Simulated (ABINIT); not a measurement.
**InS (Pnnm): changed settings of a GW run in ABINIT**

Aim: change inputs of a GW run on InS (Pnnm) and see what moves.

Main program and level: ABINIT 10.8.3; LDA and many-body steps on it, plane waves.

The database entry behind the starting cell differs from later determinations by our own check (old, unrefined inner coordinates), so it need not match the best structure at ambient conditions.

## (1) The structure

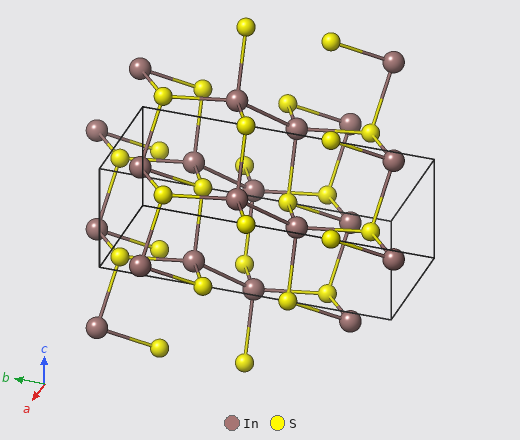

The starting structure, seen from a free direction (indium brown, sulfur yellow). 2×1×2 cells are drawn. Some periodic images of atoms are drawn too.

The cell and positions come from the Crystallography Open Database and are kept as given unless a step says otherwise.

## (2) Screening, 2×1×4 mesh, 153 bands, screening to 108.8 eV

This step: ABINIT 10.8.3; RPA screening on LDA, plane waves, norm-conserving pseudopotentials.

The RPA dielectric matrix is built and inverted for each q.

The input, run.abi:

```
acell 3*1.0 Angstrom
rprim 
  4.443000000000 0.000000000000 0.000000000000
  0.000000000000 10.642000000000 0.000000000000
  0.000000000000 0.000000000000 3.940000000000
ntypat 2
znucl 49 16
natom 8
typat 1 1 1 1 2 2 2 2
xred 
  0.125000000000 0.121000000000 0.000000000000
  0.875000000000 0.879000000000 0.000000000000
  0.625000000000 0.379000000000 0.500000000000
  0.375000000000 0.621000000000 0.500000000000
  0.995000000000 0.355000000000 0.000000000000
  0.005000000000 0.645000000000 0.000000000000
  0.495000000000 0.145000000000 0.500000000000
  0.505000000000 0.855000000000 0.500000000000
pp_dirpath "pseudos"
pseudos "In.upf, S.upf"
ecut 31
ngkpt 2 1 4
nshiftk 1
shiftk 0 0 0
kptopt 1
chksymbreak 0
istwfk *1
occopt 1
irdwfk 1
optdriver 3
nband 153
ecuteps 4
inclvkb 2
awtr 1
symchi 1
indata_prefix "in"
outdata_prefix "out"
tmpdata_prefix "tmp"
```

Started as:

```
> OMP_NUM_THREADS=1 mpirun -n 16 abinit run.abi > log
```

The log of the run:

```text
.Version 10.8.3 of ABINIT. v10.8.2 released Aug 2026.

 Symmetries : space group Pn n m (# 58); Bravais oP (primitive ortho.)
[... echo of the input left out ...]
== DATASET  1 ==================================================================
-   mpi_nproc: 16, omp_nthreads: 1 (-1 if OMP is not activated)

--- !DatasetInfo
iteration_state: {dtset: 1, }
dimensions: {natom: 8, nkpt: 6, mband: 153, nsppol: 1, nspinor: 1, nspden: 1, mpw: 10398, }
cutoff_energies: {ecut:  31.0, pawecutdg:  -1.0, }
electrons: {nelect:   7.60000000E+01, charge:   0.00000000E+00, occopt:   1.00000000E+00, tsmear:   1.00000000E-02, }

 SCREENING: Calculation of the susceptibility and dielectric matrices

 Based on a program developped by R.W. Godby, V. Olevano, G. Onida, and L. Reining.
 Incorporated in ABINIT by V. Olevano, G.-M. Rignanese, and M. Torrent.
.Using double precision arithmetic ; gwpc =  8

[... cell and pseudopotentials left out ...]
--------------------------------------------------------------------------------

 ==== K-mesh for the wavefunctions ====
 Number of points in the irreducible wedge :     6
[... list of points left out ...]
 Together with  8 symmetry operations and time-reversal symmetry
 yields     8 points in the full Brillouin Zone.

 ==== Q-mesh for the screening function ====
 Number of points in the irreducible wedge :     6
[... list of points left out ...]
 Together with  8 symmetry operations and time-reversal symmetry
 yields     8 points in the full Brillouin Zone.

 setmesh: FFT mesh size selected  =    40x   80x   32
          total number of points  =       102400

 vcoul_init : cutoff-mode = AUXILIARY_FUNCTION
 q-points for optical limit:   1
     1)      0.000010    0.000020    0.000030

- screening: taking advantage of time-reversal symmetry
- Maximum band index for partially occupied states nbvw = 38
- Remaining bands to be divided among processors   nbcw = 115
- Number of bands treated by each node ~7

 Number of electrons calculated from density =   76.0000; Expected =   76.0000
 average of density, n =  0.060453
 r_s =    1.5806
 omega_plasma =   23.7174 [eV]

 calculating chi0 at frequencies [eV] :
  1    0.000000E+00    0.000000E+00
  2    0.000000E+00    2.371735E+01

--------------------------------------------------------------------------------
  q-point number  1        q = ( 0.000000, 0.000000, 0.000000) [r.l.u.]
--------------------------------------------------------------------------------
[... chi0 elements left out ...]
 For q-point:  0.000010 0.000020 0.000030
  dielectric constant =   8.6503
  dielectric constant without local fields =   9.7624

  Average fulfillment of the sum rule on Im[epsilon] for q-point    1 :     56.91  [%]
[... wings left out ...]
  q-point number  2        q = ( 0.500000, 0.000000, 0.000000) [r.l.u.]
--------------------------------------------------------------------------------
[... chi0 elements left out ...]
  Average fulfillment of the sum rule on Im[epsilon] for q-point    2 :     57.20  [%]

 [... 4 further q-points ...]
```

Wall time 1.8 min (16 MPI ranks of Arm Neoverse N1, shared host); peak memory 10 GiB; 28 min of CPU time.

Numbers from this step:

```yaml
eps_infinity_with_local_fields_on_this_mesh_along_the_program_s_q_direction: 8.650
the_same_without_local_fields: 9.762
plasma_frequency: 23.72 eV
plane_waves_in_the_screening_matrix: 487
```

Local fields lower ε∞ by 11 %. On a Γ-centred mesh this coarse the value itself is usually too large, while a short band sum pulls it down.

## (3) Base

The self-energy is evaluated for the states that the input lists, and the levels follow from it, in one-shot runs by the linearised quasiparticle equation.

This step: G0W0 on LDA, plane waves, norm-conserving pseudopotentials.

run.abi, as its differences from that of step 2:

```diff
@@ -29,8 +29,17 @@
 irdwfk 1
-optdriver 3
+optdriver 4
 nband 153
+gwcalctyp 0
+ecutsigx 31
+symsigma 1
+nkptgw 2
+kptgw 
+  0.5000000000 0.0000000000 0.0000000000
+  0.0000000000 0.0000000000 0.0000000000
+bdgw 
+  37 40
+  37 40
 ecuteps 4
-inclvkb 2
-awtr 1
-symchi 1
+irdscr 1
+ppmodel 1
 indata_prefix "in"
```

The log of the run:

```text
.Version 10.8.3 of ABINIT. v10.8.2 released Aug 2026.

 Symmetries : space group Pn n m (# 58); Bravais oP (primitive ortho.)
[... echo of the input left out ...]
== DATASET  1 ==================================================================
-   mpi_nproc: 16, omp_nthreads: 1 (-1 if OMP is not activated)

--- !DatasetInfo
iteration_state: {dtset: 1, }
dimensions: {natom: 8, nkpt: 6, mband: 153, nsppol: 1, nspinor: 1, nspden: 1, mpw: 10398, }
cutoff_energies: {ecut:  31.0, pawecutdg:  -1.0, }
electrons: {nelect:   7.60000000E+01, charge:   0.00000000E+00, occopt:   1.00000000E+00, tsmear:   1.00000000E-02, }

 SIGMA: Calculation of the GW corrections

 Based on a program developped by R.W. Godby, V. Olevano, G. Onida, and L. Reining.
 Incorporated in ABINIT by V. Olevano, G.-M. Rignanese, and M. Torrent.
.Using double precision arithmetic ; gwpc =  8

[... cell and pseudopotentials left out ...]
--------------------------------------------------------------------------------

 ==== K-mesh for the wavefunctions ====
 Number of points in the irreducible wedge :     6
[... list of points left out ...]
 Together with  8 symmetry operations and time-reversal symmetry
 yields     8 points in the full Brillouin Zone.

 ==== Q-mesh for screening function ====
 Number of points in the irreducible wedge :     6
[... list of points left out ...]
 Together with  8 symmetry operations and time-reversal symmetry
 yields     8 points in the full Brillouin Zone.

 vcoul_init : cutoff-mode = AUXILIARY_FUNCTION
 q-points for optical limit:   1
     1)      0.000010    0.000020    0.000030
 setmesh: FFT mesh size selected  =    48x  108x   40
          total number of points  =       207360

 Number of electrons calculated from density =   76.0000; Expected =   76.0000
 average of density, n =  0.060453
 r_s =    1.5806
 omega_plasma =   23.7174 [eV]

 === KS Band Gaps ===
  >>>> For spin  1
   Minimum direct gap =   2.0487 [eV], located at k-point      :   0.5000  0.0000  0.0000
   Fundamental gap    =   1.4444 [eV], Top of valence bands at :   0.5000  0.0000  0.0000
                                       Bottom of conduction at :   0.0000  0.0000  0.0000
 SIGMA fundamental parameters:
 PLASMON POLE MODEL  1
 number of plane-waves for SigmaX                10357
 number of plane-waves for SigmaC and W            487
 number of plane-waves for wavefunctions         10357
 number of bands                                   153
 number of independent spin polarizations            1
 number of spinorial components                      1
 number of k-points in IBZ                           6
 number of q-points in IBZ                           6
 number of symmetry operations                       8
 number of k-points in BZ                            8
 number of q-points in BZ                            8
 number of frequencies for dSigma/dE                 9
 frequency step for dSigma/dE [eV]                0.25
 number of omega for Sigma on real axis              0
 max omega for Sigma on real axis  [eV]           0.00
 zcut for avoiding poles [eV]                     0.10

 EPSILON^-1 parameters (SCR file):
 dimension of the eps^-1 matrix on file            487
 dimension of the eps^-1 matrix used               487
 number of plane-waves for wavefunctions         10357
 number of bands                                   153
 number of q-points in IBZ                           6
 number of frequencies                               2
 number of real frequencies                          1
 number of imag frequencies                          1

 matrix elements of self-energy operator (all in [eV])

 Perturbative Calculation

--- !SelfEnergy_ee
iteration_state: {dtset: 1, }
kpoint     : [   0.500,    0.000,    0.000, ]
spin       : 1
KS_gap     :    2.049
QP_gap     :    2.706
Delta_QP_KS:    0.657
data: !SigmaeeData |
     Band     E0 <VxcDFT>   SigX SigC(E0)      Z dSigC/dE  Sig(E)    E-E0       E
       37   4.422 -12.277 -13.797   1.464   0.784  -0.275 -12.321  -0.044   4.378
       38   4.422 -12.277 -13.797   1.464   0.784  -0.275 -12.321  -0.044   4.378
       39   6.470 -11.672  -7.979  -2.923   0.796  -0.256 -11.059   0.613   7.083
       40   6.470 -11.672  -7.979  -2.923   0.796  -0.256 -11.059   0.613   7.083

--- !SelfEnergy_ee
iteration_state: {dtset: 1, }
kpoint     : [   0.000,    0.000,    0.000, ]
spin       : 1
KS_gap     :    2.114
QP_gap     :    2.874
Delta_QP_KS:    0.761
data: !SigmaeeData |
     Band     E0 <VxcDFT>   SigX SigC(E0)      Z dSigC/dE  Sig(E)    E-E0       E
       37   3.527 -13.267 -16.007   2.575   0.764  -0.309 -13.392  -0.126   3.401
       38   3.752 -12.535 -14.634   1.988   0.773  -0.294 -12.621  -0.086   3.666
       39   5.866 -12.525  -8.922  -2.747   0.788  -0.269 -11.850   0.675   6.541
       40   7.016 -13.029  -9.238  -2.929   0.778  -0.285 -12.358   0.670   7.686

== END DATASET(S) ==============================================================
================================================================================

 -outvars: echo values of variables after computation  --------
           etotal      0.0000000000E+00
            nband         153
             nkpt           6
          spgroup          58
 [... the other variables as echoed above ...]

 Calculation completed.
```

It took 17 s on 16 MPI ranks; peak memory 4.8 GiB.

Numbers from this step:

* G0W0 gap on the points computed: 2.163 eV
* starting gap on the mesh: 1.444 eV
* k of the valence top: 0.5, 0, 0
* k of the conduction bottom: 0, 0, 0
* Z at the valence top: 0.784
* Z at the conduction bottom: 0.788
* least direct G0W0 gap on the computed points: 2.705 eV

The gap on the mesh goes from 1.44 eV to 2.16 eV, a correction of +0.72 eV.

## (4) Fewer bands in the self-energy

run.abi, as its differences from that of step 3:

```diff
@@ -30,3 +30,3 @@
 optdriver 4
-nband 153
+nband 44
 gwcalctyp 0
```

The log of the run:

```text
.Version 10.8.3 of ABINIT. v10.8.2 released Aug 2026.

 Symmetries : space group Pn n m (# 58); Bravais oP (primitive ortho.)
[... echo of the input left out ...]
== DATASET  1 ==================================================================
-   mpi_nproc: 16, omp_nthreads: 1 (-1 if OMP is not activated)

--- !DatasetInfo
iteration_state: {dtset: 1, }
dimensions: {natom: 8, nkpt: 6, mband: 44, nsppol: 1, nspinor: 1, nspden: 1, mpw: 10398, }
cutoff_energies: {ecut:  31.0, pawecutdg:  -1.0, }
electrons: {nelect:   7.60000000E+01, charge:   0.00000000E+00, occopt:   1.00000000E+00, tsmear:   1.00000000E-02, }

 SIGMA: Calculation of the GW corrections

 Based on a program developped by R.W. Godby, V. Olevano, G. Onida, and L. Reining.
 Incorporated in ABINIT by V. Olevano, G.-M. Rignanese, and M. Torrent.
.Using double precision arithmetic ; gwpc =  8

[... cell and pseudopotentials left out ...]
--------------------------------------------------------------------------------

 ==== K-mesh for the wavefunctions ====
 Number of points in the irreducible wedge :     6
[... list of points left out ...]
 Together with  8 symmetry operations and time-reversal symmetry
 yields     8 points in the full Brillouin Zone.

 ==== Q-mesh for screening function ====
 Number of points in the irreducible wedge :     6
[... list of points left out ...]
 Together with  8 symmetry operations and time-reversal symmetry
 yields     8 points in the full Brillouin Zone.

 vcoul_init : cutoff-mode = AUXILIARY_FUNCTION
 q-points for optical limit:   1
     1)      0.000010    0.000020    0.000030
 setmesh: FFT mesh size selected  =    48x  108x   40
          total number of points  =       207360

 Number of electrons calculated from density =   76.0000; Expected =   76.0000
[...]
number of omega for Sigma on real axis              0
 max omega for Sigma on real axis  [eV]           0.00
 zcut for avoiding poles [eV]                     0.10

 EPSILON^-1 parameters (SCR file):
 dimension of the eps^-1 matrix on file            487
 dimension of the eps^-1 matrix used               487
 number of plane-waves for wavefunctions         10357
 number of bands                                   153
 number of q-points in IBZ                           6
 number of frequencies                               2
 number of real frequencies                          1
 number of imag frequencies                          1

 matrix elements of self-energy operator (all in [eV])

 Perturbative Calculation

--- !SelfEnergy_ee
iteration_state: {dtset: 1, }
kpoint     : [   0.500,    0.000,    0.000, ]
spin       : 1
KS_gap     :    2.049
QP_gap     :    3.127
Delta_QP_KS:    1.078
data: !SigmaeeData |
     Band     E0 <VxcDFT>   SigX SigC(E0)      Z dSigC/dE  Sig(E)    E-E0       E
       37   4.422 -12.277 -13.797   3.334   0.820  -0.220 -10.789   1.487   5.909
       38   4.422 -12.277 -13.797   3.334   0.820  -0.220 -10.789   1.487   5.909
       39   6.470 -11.672  -7.979  -0.665   0.847  -0.180  -9.107   2.565   9.036
[...]
--- !SelfEnergy_ee
iteration_state: {dtset: 1, }
kpoint     : [   0.000,    0.000,    0.000, ]
spin       : 1
KS_gap     :    2.114
QP_gap     :    3.227
Delta_QP_KS:    1.113
data: !SigmaeeData |
     Band     E0 <VxcDFT>   SigX SigC(E0)      Z dSigC/dE  Sig(E)    E-E0       E
[...]
39   5.866 -12.525  -8.922  -0.607   0.832  -0.202 -10.032   2.492   8.358
       40   7.016 -13.029  -9.238  -0.740   0.821  -0.218 -10.524   2.505   9.521

== END DATASET(S) ==============================================================
================================================================================

 -outvars: echo values of variables after computation  --------
           etotal      0.0000000000E+00
            nband          44
             nkpt           6
          spgroup          58
 [... the other variables as echoed above ...]

 Calculation completed.
```

The job ended after 9.6 s (16 MPI ranks; peak memory 4.5 GiB; 2.5 min of CPU time).

This step gave:

```yaml
g0w0_gap_on_the_points_computed: 2.449 eV
starting_gap_on_the_mesh: 1.444 eV
k_of_the_valence_top: 0.5, 0, 0
k_of_the_conduction_bottom: 0, 0, 0
z_at_the_valence_top: 0.82
z_at_the_conduction_bottom: 0.832
least_direct_g0w0_gap_on_the_computed_points: 3.127 eV
```

## (5) Broadening of the poles

run.abi, as its differences from that of step 4:

```diff
@@ -30,3 +30,3 @@
 optdriver 4
-nband 44
+nband 153
 gwcalctyp 0
@@ -44,2 +44,3 @@
 ppmodel 1
+zcut 1.0 eV
 indata_prefix "in"
```

The log of the run:

```text
.Version 10.8.3 of ABINIT. v10.8.2 released Aug 2026.

 Symmetries : space group Pn n m (# 58); Bravais oP (primitive ortho.)
[... echo of the input left out ...]
== DATASET  1 ==================================================================
-   mpi_nproc: 16, omp_nthreads: 1 (-1 if OMP is not activated)

--- !DatasetInfo
iteration_state: {dtset: 1, }
dimensions: {natom: 8, nkpt: 6, mband: 153, nsppol: 1, nspinor: 1, nspden: 1, mpw: 10398, }
cutoff_energies: {ecut:  31.0, pawecutdg:  -1.0, }
[...]
Band     E0 <VxcDFT>   SigX SigC(E0)      Z dSigC/dE  Sig(E)    E-E0       E
[...]
39   5.866 -12.525  -8.922  -2.747   0.788  -0.269 -11.850   0.675   6.541
       40   7.016 -13.029  -9.238  -2.929   0.778  -0.286 -12.358   0.670   7.686

== END DATASET(S) ==============================================================
================================================================================

 -outvars: echo values of variables after computation  --------
           etotal      0.0000000000E+00
            nband         153
             nkpt           6
          spgroup          58
 [... the other variables as echoed above ...]

 Calculation completed.
```

Wall time 17 s (16 MPI ranks); peak memory 4.8 GiB; 4.4 min of CPU time.

Numbers from this step:

| Item | Value |
| --- | --- |
| G0W0 gap on the points computed | 2.163 eV |
| starting gap on the mesh | 1.444 eV |
| k of the valence top | 0.5, 0, 0 |
| k of the conduction bottom | 0, 0, 0 |
| least direct G0W0 gap on the computed points | 2.705 eV |

Against G0W0 in ABINIT (2×1×4 mesh, 153 bands, screening to 108.8 eV, Godby-Needs plasmon pole), the gap moves by +0.000 eV.

## (6) No symmetry in the self-energy

run.abi, as its differences from that of step 5:

```diff
@@ -33,3 +33,3 @@
 ecutsigx 31
-symsigma 1
+symsigma 0
 nkptgw 2
@@ -44,3 +44,2 @@
 ppmodel 1
-zcut 1.0 eV
 indata_prefix "in"
```

The log of the run:

```text
.Version 10.8.3 of ABINIT. v10.8.2 released Aug 2026.

 Symmetries : space group Pn n m (# 58); Bravais oP (primitive ortho.)
[... echo of the input left out ...]
== DATASET  1 ==================================================================
-   mpi_nproc: 16, omp_nthreads: 1 (-1 if OMP is not activated)

--- !DatasetInfo
iteration_state: {dtset: 1, }
dimensions: {natom: 8, nkpt: 6, mband: 153, nsppol: 1, nspinor: 1, nspden: 1, mpw: 10398, }
cutoff_energies: {ecut:  31.0, pawecutdg:  -1.0, }
[...]
Band     E0 <VxcDFT>   SigX SigC(E0)      Z dSigC/dE  Sig(E)    E-E0       E
[...]
39   5.866 -12.525  -8.922  -2.747   0.788  -0.269 -11.850   0.675   6.541
       40   7.016 -13.029  -9.238  -2.929   0.778  -0.285 -12.358   0.670   7.686

== END DATASET(S) ==============================================================
================================================================================

 -outvars: echo values of variables after computation  --------
           etotal      0.0000000000E+00
            nband         153
             nkpt           6
          spgroup          58
 [... the other variables as echoed above ...]

 Calculation completed.
```

Wall time 20 s (16 MPI ranks); peak memory 4.8 GiB.

Numbers from this step:

```
G0W0 gap on the points computed              : 2.163 eV
starting gap on the mesh                     : 1.444 eV
k of the valence top                         : 0.5, 0, 0
k of the conduction bottom                   : 0, 0, 0
least direct G0W0 gap on the computed points : 2.705 eV
```

Against G0W0 in ABINIT (2×1×4 mesh, 153 bands, screening to 108.8 eV, Godby-Needs plasmon pole), the gap moves by +0.000 eV.

[end of part 1 of 2]

[Paths, hosts, dates, memory and timing lines, banners, echoed tables and standing remarks are left out of the program output.]

[Logs are printed without paths, hosts, clocks, repeated set-up lines and the standing remarks that a program may print on its own settings, such as how far it seeks lower states.]

[Runs of the session that timed out or met a known fault of the program may be left out.]

[Hosts, paths, dates, database ids (printed as entryN), source tags and the programs' standing remarks are cut or masked in the printed files.]

[G0W0 gaps are taken among the corrected bands and points alone; a level outside them can change the order at an edge.]

[Where the unnamed code stands beside ABINIT at settings called matched, ABINIT's density can come from a denser mesh and the files from another edition; pairs whose starting gaps differed by over 0.03 eV were left out, so agreement reads better than it is.]
